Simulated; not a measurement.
## Single-point calculation, with input and output: C2H3S

System: C2H3S, multiplicity 2.
Method: UKS PBE0-D4/def2-TZVPP.

The geometry comes from this level: PBE0-D4/def2-TZVP.

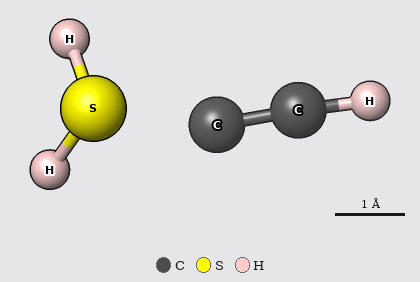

Fig. 1: The structure as given in the input (ball-and-stick view, seen at a tilt).

### The input
```yaml
crystal:
  periodic: [false, false, false]
  atoms:
    - {symbol: C, position_ang: [-0.502413, -1.609840, -0.060387]}
    - {symbol: C, position_ang: [-0.028176, -0.536233, -0.385709]}
    - {symbol: S, position_ang: [-0.016971, 1.596324, 0.404283]}
    - {symbol: H, position_ang: [-0.856012, -2.601257, 0.112143]}
    - {symbol: H, position_ang: [0.317093, 2.014560, -0.825012]}
    - {symbol: H, position_ang: [1.258878, 1.374191, 0.752134]}
basis:
  gaussian: {orbitals: def2-TZVPP}
magnetization: {spin_polarized: true, initial_magnetization: 1}
hamiltonian: {xc: pbe0, dispersion: d4}
output: {orbitals: {seedname: orbitals}}
```

Machine: 2 threads of Intel Xeon, 11 GiB of memory available, shared host.

Run as:
```bash
dft run in.yaml --threads 2 --pin off --events-out ev --progress --plain --max-ram 4352MiB
```

### Output
```
Functional definition: PBE0
  name "PBE0"
  cite "Adamo & Barone, J. Chem. Phys. 110, 6158 (1999) doi:10.1063/1.478522"
  cite "Perdew, Burke & Ernzerhof, Phys. Rev. Lett. 77, 3865 (1996) doi:10.1103/PhysRevLett.77.3865"
  parent pbe
  parameter a = 0.25
  parameter kappa = 0.804
  parameter beta = 0.06672455060314922
  exchange = (1 - a)*pbe_x(kappa = kappa, mu = beta*pi^2/3) + a*exact_x
  correlation = pbe_c(beta = beta)
852 factors; their error is unknown
mean field evaluation 1: about -12940.2557 eV, gradient 3.6e1 eV
mean field evaluation 2: about -12853.1117 eV, gradient 9.6e1 eV
mean field evaluation 4: about -12947.4997 eV, gradient 6.6e0 eV
mean field evaluation 8: about -12947.7208 eV, gradient 2.3e-1 eV
mean field evaluation 16: about -12947.7372 eV, gradient 1.6e-3 eV
mean field -12947.73717275 eV, -475.8205648071 hartree, gradient 2.2e-5 eV, S^2 0.760277; 0 other end points of the search recorded, 0 dependent functions left out
reference -12947.73719793 eV, -475.8205657324 hartree; 16, 15 occupied and 130, 131 virtual orbitals, 852 factors
Total energy: -12947.81232020 eV, -475.8233264248 hartree
```

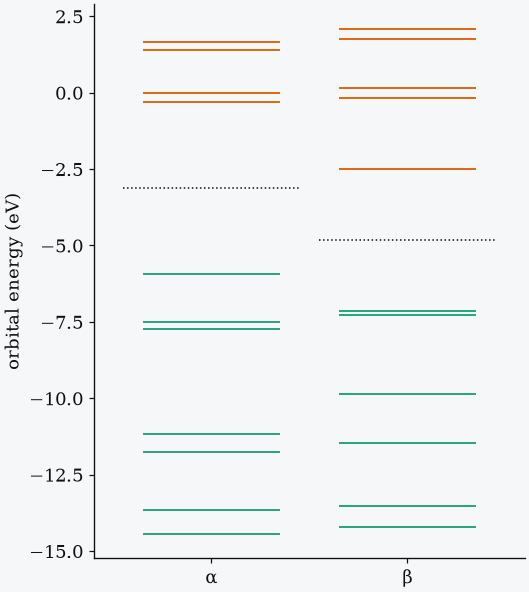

Fig. 2: Orbital energies near the frontier for α and β spins; the dotted line parts filled from empty levels, and levels within 0.02 eV of each other stand side by side. α: highest filled −5.95 eV, lowest empty −0.29 eV, 5.66 eV apart; β: highest filled −7.16 eV, lowest empty −2.49 eV, 4.67 eV apart.

### Summary

- outcome: converged
- total energy: −12947.8123 eV
- mean-field energy: −12947.7372 eV
- dispersion energy: −0.0751 eV
- ⟨S²⟩: 0.760
- SCF solution under orbital rotations: stable
- HOMO (either spin): −5.95 eV
- LUMO (either spin): −2.49 eV
- wall time: 1.4 s (CPU time 2.7 s)
- peak memory: 0.29 GiB
